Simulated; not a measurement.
## Single-point calculation of SiH5O (charge +1)

SiH5O, charge +1, computed with RKS PBE0-D4/def2-TZVPP.

The geometry comes from this level: PBE0-D4/def2-TZVP.

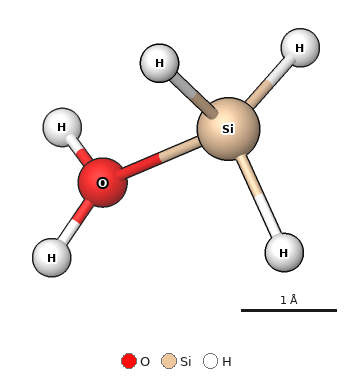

Figure 1. The input geometry (ball-and-stick view, seen at a tilt). Bond lengths as drawn: H–O 0.97 Å, H–Si 1.47 Å and O–Si 1.83 Å.

## Key numbers

```csv
quantity,value
outcome,converged
total energy,−9994.3954 eV
mean-field energy,−9994.3488 eV
dispersion energy,−0.0466 eV
SCF solution under orbital rotations,stable
HOMO,−15.55 eV
LUMO,−6.55 eV
hardware,"2 threads of Arm Neoverse V2, 23 GiB of memory available, shared host"
wall time,0.95 s (CPU time 1.8 s)
peak memory,0.2 GiB
```

## Input file
```yaml
crystal:
  periodic: [false, false, false]
  atoms:
    - {symbol: O, position_ang: [-0.707299, -1.171790, 0.382767]}
    - {symbol: Si, position_ang: [0.005827, 0.465127, -0.016242]}
    - {symbol: H, position_ang: [-0.835963, -1.870338, -0.277341]}
    - {symbol: H, position_ang: [1.454037, 0.215564, -0.061009]}
    - {symbol: H, position_ang: [-0.649805, 0.704498, -1.309225]}
    - {symbol: H, position_ang: [-0.483914, 1.228359, 1.139874]}
    - {symbol: H, position_ang: [-0.735284, -1.533853, 1.281869]}
basis:
  gaussian: {orbitals: def2-TZVPP}
total_charge: 1
hamiltonian: {xc: pbe0, dispersion: d4}
output: {orbitals: {seedname: orbitals}}
```

Launch command:
```bash
dft run in.yaml --threads 2 --pin off --events-out ev --progress --plain --max-ram 4352MiB
```

## What the program printed
```
Functional definition: PBE0
  name "PBE0"
  cite "Adamo & Barone, J. Chem. Phys. 110, 6158 (1999) doi:10.1063/1.478522"
  cite "Perdew, Burke & Ernzerhof, Phys. Rev. Lett. 77, 3865 (1996) doi:10.1103/PhysRevLett.77.3865"
  parent pbe
  parameter a = 0.25
  parameter kappa = 0.804
  parameter beta = 0.06672455060314922
  exchange = (1 - a)*pbe_x(kappa = kappa, mu = beta*pi^2/3) + a*exact_x
  correlation = pbe_c(beta = beta)
737 factors; their error is unknown
mean field evaluation 1: about -9984.8096 eV, gradient 8.0e1 eV
mean field evaluation 2: about -9973.4932 eV, gradient 1.1e2 eV
mean field evaluation 4: about -9994.3218 eV, gradient 1.4e0 eV
mean field evaluation 8: about -9994.3488 eV, gradient 2.0e-1 eV
mean field -9994.34879724 eV, -367.2855438858 hartree, gradient 8.7e-5 eV, S^2 0.000000; 0 other end points of the search recorded, 0 dependent functions left out
reference -9994.34882541 eV, -367.2855449207 hartree; 13, 13 occupied and 130, 130 virtual orbitals, 737 factors
Total energy: -9994.39537809 eV, -367.2872557004 hartree
```

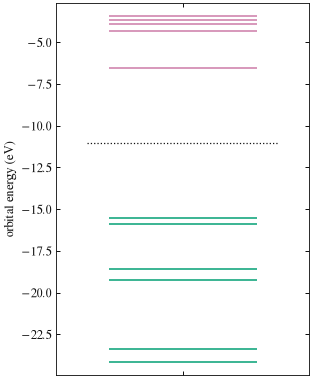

Figure 2. Orbital energies near the frontier; the dotted line parts filled from empty levels, and levels within 0.02 eV of each other stand side by side. Highest filled −15.55 eV, lowest empty −6.55 eV, 9.00 eV apart.
